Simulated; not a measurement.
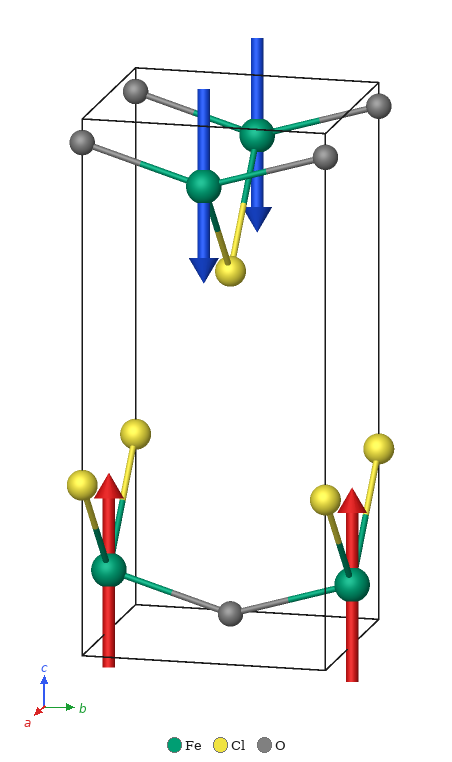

An orthographic ball-and-stick view of the structure, slightly off an axis. The edges of the simulation cell are marked. Arrows are the site magnetic moments above 0.25 μB (those induced on non-metal atoms are left out); longer means larger, and red and blue are up and down (without spin-orbit coupling the axis itself is arbitrary).

This is the state reached for FeClO. Level of theory: DFT r2SCAN, scalar-relativistic, plane waves, PAW. Settings were plane waves up to 500 eV, k-point mesh 8×8×4, Gaussian smearing of 0.05 eV, collinear spins.

Q: Which kind of magnetic order is this?

A: Antiferromagnetic (within this cell). Site moments: 1 Fe +3.8 μB and 1 Fe −3.8 μB. The net spin moment of the whole cell is 0.0 μB.

Its origin is a structure as deposited in the Crystallography Open Database. It was relaxed at fixed volume with DFT r2SCAN, scalar-relativistic, plane waves, PAW.

Time and hardware: a run of the r2SCAN fixed-volume relaxation behind this (6 atoms in its input) took 2.9 min of wall time on 4 threads of Arm Neoverse V2, with a peak memory of 1 GiB. The host was shared, and the program was a development build.
